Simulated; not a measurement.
# Collinear magnetic orders of hypothetical CoOsPd2, part 2 of 2

Aim: find out whether hypothetical CoOsPd2 carries moments, and which collinear order costs least.

Plane-wave spin-polarised DFT; first run at PBE; each input names its own settings.

So far, largest site moment (μB): step 4 (start 1: ferro +) 1.59.

In doubt: couplings from runs with rigid moments are approximate, which bears on exchange couplings and what follows from them.

## Step 5: Start 2: antiferro q=(1/2,1/2,1/2) +−

Level of this step: PBE; plane-wave spin-polarised DFT, collinear, default PAW files, self-consistent single point.

Wavevectors q are in fractions of the reciprocal vectors of the first cell as typed.

Now an order with opposed moments, at the same cutoff and smearing.

This order needs a doubled cell of 8 atoms.

The input, input.yaml:

```yaml
crystal:
  lattice:
    - [7.54794448, 0.0, 0.0]
    - [3.77397224, 3.77397224, 0.0]
    - [3.77397224, 0.0, 3.93328754]
  atoms:
    - { symbol: Os, position: [0.0, 0.0, 0.0] }
    - { symbol: Os, position: [0.5, 0.0, 0.0] }
    - { symbol: Co, position: [0.0, 0.5, 0.0], spin: 2.0 }
    - { symbol: Co, position: [0.5, 0.5, 0.0], spin: -2.0 }
    - { symbol: Pd, position: [0.0, 0.0, 0.5] }
    - { symbol: Pd, position: [0.5, 0.0, 0.5] }
    - { symbol: Pd, position: [0.5, 0.5, 0.5] }
    - { symbol: Pd, position: [0.0, 0.5, 0.5] }
magnetization:
  spin_polarized: true
kpoints:
  mp_grid: { grid: [6, 12, 12] }
hamiltonian:
  xc: pbe
scf:
  occupations: { method: fermi_dirac, width: 0.1 }
  lower_state_search: "off"
checkpoint:
  write: ground.run
  compress: false
  write_wavefunctions: false
  write_every: 100000
```

The run is started by

```sh
> dft run input.yaml --threads 2 --pin off --max-ram 5120MiB --backend cpu --events-out ev --progress --plain --runs-dir out
```

Numbers of over 12 decimals in the logs are rounded to 6 here.

The program printed:

```text
[...]
Crystal: 8 atoms, lattice volume = 112.043 Å³
Basis set: ecut = 420 eV, 2173 PW (Γ)
Bands: 86, of which v1, the nominal top of the filled ones, is band 69 counted from 1 (68 counted from 0)
Symmetry: 16 space group operations
[...]
k-points: 100 of 864
[...]
Starting moments: Σ|m| = 4 μB on 2 of 8 sites
Starting magnetic order: antiferromagnet; a translation exchanges its spin sublattices: spin-degenerate at every k-point
[...]
SCF iter   1: F=—  HF=-60941.125429 eV  |F-HF|=—  |Δ(HF+E_count)|=         —  Δρ=2.52e-1 (↑2.52e-1 ↓2.52e-1)  dr2=3.49e2  dr2_m=1.04e1  M=0.000 μB ∫|m|=0.716 μB  β_m=0.30  ethr=3.10e-3  ⟨swp⟩=5.3  Hψ=27625  notcnv=0  defer=159
[...]
SCF iter  17: F=—  HF=-60910.119605 eV  |F-HF|=—  |Δ(HF+E_count)|=   1.02e-4  Δρ=2.18e-3 (↑2.18e-3 ↓2.18e-3)  dr2=2.08e-2  dr2_m=1.32e-4  M=0.000 μB ∫|m|=3.691 μB  β_m=0.30  ethr=9.26e-7  ⟨swp⟩=1.0  Hψ=8265  notcnv=0  defer=390
[...]
spin-set hold released at iteration 17 (site moments' squared step at or under half its running peak, from the soft ceiling on): the magnetisation degrees of freedom join the quasi-Newton model from the next iteration; the mixer history was flushed
SCF iter  18: F=—  HF=-60910.121695 eV  |F-HF|=—  |Δ(HF+E_count)|=   2.09e-3  Δρ=4.64e-3 (↑4.64e-3 ↓4.64e-3)  dr2=5.32e-2  dr2_m=7.40e-3  M=0.000 μB ∫|m|=3.602 μB  β_m=0.17  ethr=9.26e-7  ⟨swp⟩=2.0  Hψ=15756  notcnv=0  defer=390  recentre
[...]
SCF iter  25: F=-60910.119859 eV  HF=-60910.119859 eV  |F-HF|=1.31e-10  |Δ(HF+E_count)|=   1.75e-6  Δρ=2.35e-6 (↑2.35e-6 ↓2.35e-6)  dr2=5.16e-9  dr2_m=2.42e-9  M=0.000 μB ∫|m|=3.677 μB  ethr=7.25e-11  ⟨swp⟩=2.1  Hψ=24093  notcnv=0
SCF 1 converged in 25 iterations: F = -60910.119859 eV  dr2 = 5.16e-9
[...]
SCF converged after 25 iterations
Magnetization: 0.0000 μB (69.0000 up, 69.0000 down)
Absolute magnetization: 3.6925 μB (∫|ρ↑−ρ↓|, with the PAW one-centre terms)
[...]
Per-site moments (μB) at R_I (Å): [(3.914200599193769e-16, 1.100798), (-3.538535134339382e-16, 1.100798), (1.601757, 1.100798), (-1.601757, 1.100798), (3.5630246403153517e-19, 1.100798), (-8.119306486057995e-18, 1.100798), (1.6811591700177843e-16, 1.100798), (-1.7079013236515827e-16, 1.100798)]
Free energy (F): -60910.119859 eV
[...]
Internal energy: -60909.716107 eV  (E = F + TS)
E sigma→0 (E₀):  -60909.917983 eV
Entropy (-TS):   -0.403752 eV (-50.469 meV/atom)
Fermi energy:    20.697716 eV
[...]
```

It took 46 s on 2 threads of Arm Neoverse V2, shared host; peak memory 1.2 GiB; 91 s of CPU time.

Site moment by atom:

```csv
atom,site moment (μB)
Os1,0.00
Os2,0.00
Co3,1.60
Co4,-1.60
Pd5,0.00
Pd6,0.00
Pd7,0.00
Pd8,0.00
```

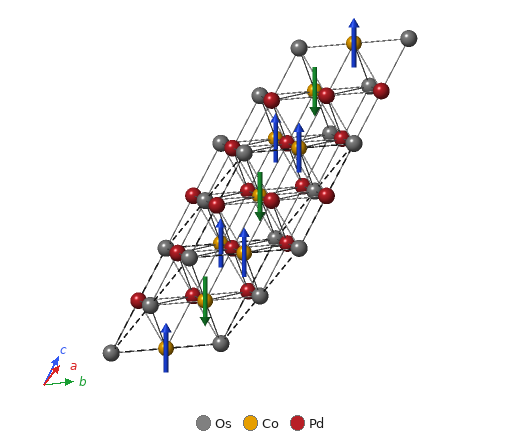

Site moment as arrows, the longest 1.60 μB. Up and down stand for the sign. Arrows give size and sign along the axis of quantisation, drawn up and down the page. The two directions have two colours. 1×1×2 cells are drawn. Some periodic images of atoms are drawn too.

The run ends antiferromagnetic, with moments up to 1.60 μB, 3.61 meV an atom above the first run in free energy.

## Step 6: Order 3, typed as antiferro q=(0,0,1/2) +−

A self-consistent run from these starting moments shows which magnetic state they lead to.

This order needs a doubled cell of 8 atoms.

This run holds the same structure in another cell (a 7.548 → 3.774 Å, b 5.337 → 3.774 Å, c 5.451 → 7.867 Å, α 60.7 → 90.0°, β 46.2 → 90.0°, γ 45.0 → 90.0°).

input.yaml, the sections that differ from step 5:

```yaml
crystal:
  lattice:
    - [3.77397224, 0.0, 0.0]
    - [0.0, 3.77397224, 0.0]
    - [0.0, 0.0, 7.86657508]
  atoms:
    - { symbol: Os, position: [0.0, 0.0, 0.0] }
    - { symbol: Os, position: [0.0, 0.0, 0.5] }
    - { symbol: Co, position: [0.5, 0.5, 0.0], spin: 2.0 }
    - { symbol: Co, position: [0.5, 0.5, 0.5], spin: -2.0 }
    - { symbol: Pd, position: [0.5, 0.0, 0.25] }
    - { symbol: Pd, position: [0.5, 0.0, 0.75] }
    - { symbol: Pd, position: [0.0, 0.5, 0.25] }
    - { symbol: Pd, position: [0.0, 0.5, 0.75] }
kpoints:
  mp_grid: { grid: [12, 12, 6] }
# magnetization, hamiltonian, scf, checkpoint: as in step 5
```

The program printed:

```text
[...]
Crystal: 8 atoms, lattice volume = 112.043 Å³
Basis set: ecut = 420 eV, 2179 PW (Γ)
Bands: 86, of which v1, the nominal top of the filled ones, is band 69 counted from 1 (68 counted from 0)
Symmetry: 16 space group operations
[...]
k-points: 112 of 864
[...]
Starting moments: Σ|m| = 4 μB on 2 of 8 sites
[...]
Free energy (F): -60910.158492 eV
[...]
Internal energy: -60909.734830 eV  (E = F + TS)
E sigma→0 (E₀):  -60909.946661 eV
Entropy (-TS):   -0.423663 eV (-52.958 meV/atom)
Fermi energy:    20.734044 eV
[...]
[key lines of the parts left out:]
SCF converged after 34 iterations
Magnetization: 0.0000 μB (69.0000 up, 69.0000 down)
```

Elapsed: 77 s, on 2 threads; peak memory 1.3 GiB; 2.5 min of CPU time.

Site moment by atom:

```csv
atom,site moment (μB)
Os1,0.31
Os2,-0.31
Co3,1.62
Co4,-1.62
Pd5,0.00
Pd6,0.00
Pd7,0.00
Pd8,0.00
```

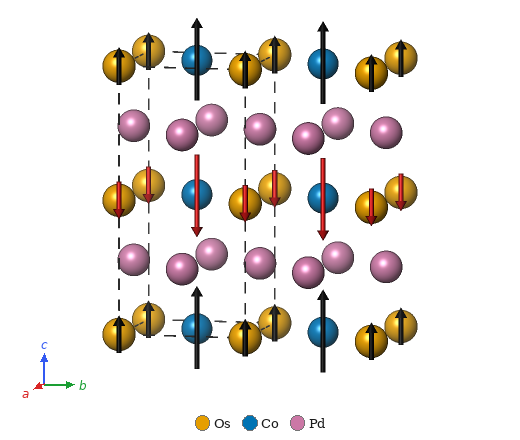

Site moment as arrows, the longest 1.62 μB. Up and down stand for the sign. Arrows give size and sign along the axis of quantisation, drawn up and down the page. Each arrow also spans its atom, so small moments look longer than they are. The two directions have two colours. 1×2×1 cells are drawn. Some periodic images of atoms are drawn too.

The run ends antiferromagnetic, with moments up to 1.62 μB, 1.22 meV an atom below the first run in free energy.

## Step 7: Order 4, typed as antiferro q=(1/2,1/2,0) +−

A self-consistent run from these starting moments shows which magnetic state they lead to.

This order needs a doubled cell of 8 atoms.

This run holds the same structure in another cell (a 3.774 → 7.548 Å, b 3.774 → 5.337 Å, c 7.867 → 3.933 Å, γ 90.0 → 45.0°).

input.yaml, the sections that differ from step 6:

```yaml
crystal:
  lattice:
    - [7.54794448, 0.0, 0.0]
    - [3.77397224, 3.77397224, 0.0]
    - [0.0, 0.0, 3.93328754]
  atoms:
    - { symbol: Os, position: [0.0, 0.0, 0.0] }
    - { symbol: Os, position: [0.5, 0.0, 0.0] }
    - { symbol: Co, position: [0.0, 0.5, 0.0], spin: 2.0 }
    - { symbol: Co, position: [0.5, 0.5, 0.0], spin: -2.0 }
    - { symbol: Pd, position: [0.25, 0.0, 0.5] }
    - { symbol: Pd, position: [0.75, 0.0, 0.5] }
    - { symbol: Pd, position: [0.75, 0.5, 0.5] }
    - { symbol: Pd, position: [0.25, 0.5, 0.5] }
kpoints:
  mp_grid: { grid: [6, 12, 12] }
# magnetization, hamiltonian, scf, checkpoint: as in step 6
```

The program printed:

```text
[...]
Crystal: 8 atoms, lattice volume = 112.043 Å³
Basis set: ecut = 420 eV, 2173 PW (Γ)
Bands: 86, of which v1, the nominal top of the filled ones, is band 69 counted from 1 (68 counted from 0)
Symmetry: 16 space group operations
[...]
k-points: 112 of 864
[...]
Starting moments: Σ|m| = 4 μB on 2 of 8 sites
[...]
Free energy (F): -60910.163200 eV
[...]
Internal energy: -60909.754987 eV  (E = F + TS)
E sigma→0 (E₀):  -60909.959094 eV
Entropy (-TS):   -0.408214 eV (-51.027 meV/atom)
Fermi energy:    20.726679 eV
[...]
[key lines of the parts left out:]
SCF converged after 27 iterations
Magnetization: 0.0000 μB (69.0000 up, 69.0000 down)
```

Run time: 58 s. Hardware: 2 threads; peak memory 1.3 GiB.

The run ends antiferromagnetic, with moments up to 1.62 μB, 1.80 meV an atom below the first run in free energy.

## Step 8: Energies of the orders

Lowest of the starts tried; no proof of the ground state. Ranking, by row:

```csv
typed order,final state,order kept,energy over the lowest (meV an atom),energy (meV a magnetic atom),largest moment (μB),net moment (μB a cell),atoms
"antiferro q=(1/2,1/2,0) +-",antiferromagnetic,yes,0,0,1.622,0,8
"antiferro q=(0,0,1/2) +-",antiferromagnetic,yes,0.588,2.354,1.621,0,8
ferro +,ferromagnetic,yes,1.805,7.22,1.594,2.441,4
"antiferro q=(1/2,1/2,1/2) +-",antiferromagnetic,yes,5.418,21.67,1.602,0,8
```

## Step 9: Do the couplings give these energies?

Couplings from a run on the lowest state (rigid moments), for some of the shells:

```csv
pair,distance (Å),mean J (meV),range within the shell (meV)
Co–Co,3.77,-0.940,0
Co–Co,3.93,-0.0513,0
Co–Co,5.34,-2.96,0
Co–Co,5.45,-1.41,0
Co–Co,6.63,0.338,0
Co–Co,7.55,0.503,0
Co–Co,7.87,0.125,0
Co–Co,8.44,0.0159,0
Co–Co,10.67,0.722,0
```

With E = −Σ J e·e over ordered pairs, summed pair by pair out to 11.93 Å, the orders cost (meV a magnetic atom):

```csv
typed order,self-consistent,from the couplings
"antiferro q=(1/2,1/2,0) +-",0.0,0.0
"antiferro q=(0,0,1/2) +-",2.4,11.4
ferro +,7.2,27.0
"antiferro q=(1/2,1/2,1/2) +-",21.7,28.2
```

## Step 10: Summary of results

```yaml
lowest_state_found: antiferromagnetic (typed antiferro q=(1/2,1/2,0) +−)
largest_site_moment_in_that_state: 1.62 μB
net_moment_a_cell_in_that_state: 0 μB
next_state: antiferromagnetic, 2.35 meV a magnetic atom higher
```

**Reading.** Of the runs that finished, the antiferromagnetic state from the start «antiferro q=(1/2,1/2,0) +−» lies lowest, with moments up to 1.62 μB, 2.4 meV a magnetic atom below the next, another antiferromagnetic state. The moments on Co change by no more than 2 % between the orders, so they keep their size. A coupling run on the lowest state with moments reads a negative rotation (-16 meV a cell at q = (0.00, -0.50, 0.33) of its cell, a point of a coarse mesh), so another order, collinear or not, may lie lower; for orders in the ranking the self-consistent energies outweigh this reading. The couplings rank the orders as the self-consistent runs do; the largest miss is 19.8 meV, on an order at 7.22 meV. These are free energies at a smearing of 0.1 eV. Over both relaxations the volume changed by -4.5 %. The shortest Co–Co distance went from 3.74 to 3.77 Å.

Caveats: Only free energies at a smearing of 0.1 eV are compared; with states at the Fermi level the differences shift at zero width. Only the starts of this study were tried, which is no proof of the ground state: further patterns and wavevectors are not in the ranking. The program's own search for lower states was off in the run that this rests on. The compound is invented; its stability against other structures was not tested.

[Logs and program files are shortened in this print: banners, set-up blocks, solver, clock and traceback lines can be left out without a mark of their own.]

[Logs are printed without paths, hosts, clocks, repeated set-up lines and the standing remarks that a program may print on its own settings, such as how far it seeks lower states.]

[Hosts, paths, dates, database ids (printed as entryN), source tags and the programs' standing remarks are cut or masked in the printed files.]

[Where a cell is said to come from a database of computed structures, the database is the Materials Project.]
